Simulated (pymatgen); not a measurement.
# PbO₂: powder lines when the lattice is scaled

PbO₂ in the cubic space group Fm3̄m; a = 5.404 Å (computed by DFT). Kinematic patterns for Cu Kα radiation (1.5418 Å), computed for this cell and for copies with all axes scaled by −2.0 % and −1.0 %.

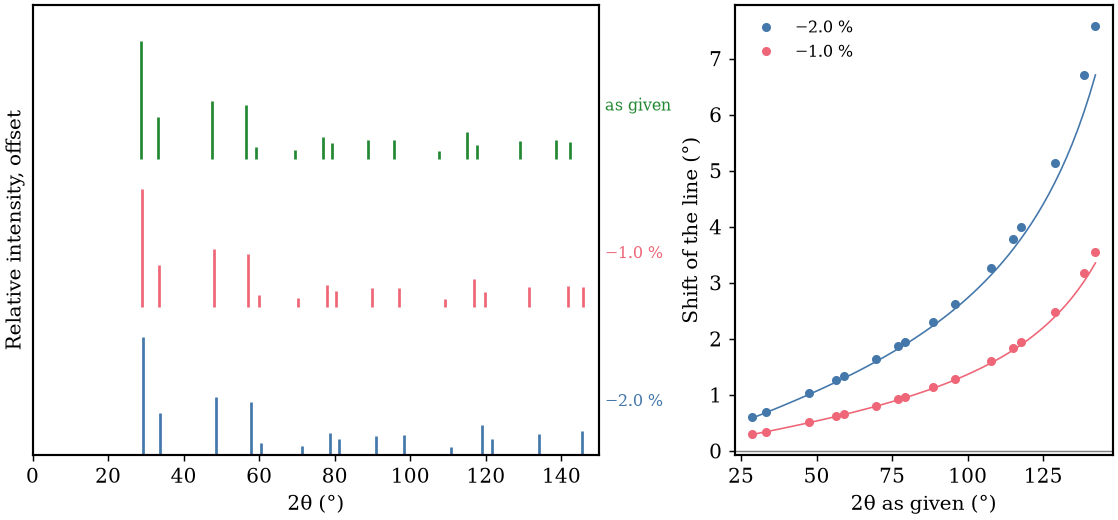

When every axis shrinks by 2.0 %, (111) at 28.61° moves by 0.60° and (622) at 142.27° by 7.58°. Differentiating Bragg's law gives Δ(2θ) = −2 tan θ · Δd/d (the curves on the right), so the same strain shifts lines at high angles most. That's why lattice constants are best taken from them. The structure is taken as given: this run doesn't tell whether it is the form that the compound takes at room conditions.

Run times and hardware (pymatgen, X-ray powder pattern, PbO2): 3 runs, 1.4 to 1.5 s each, on 1 thread of Arm Neoverse V1, shared host.
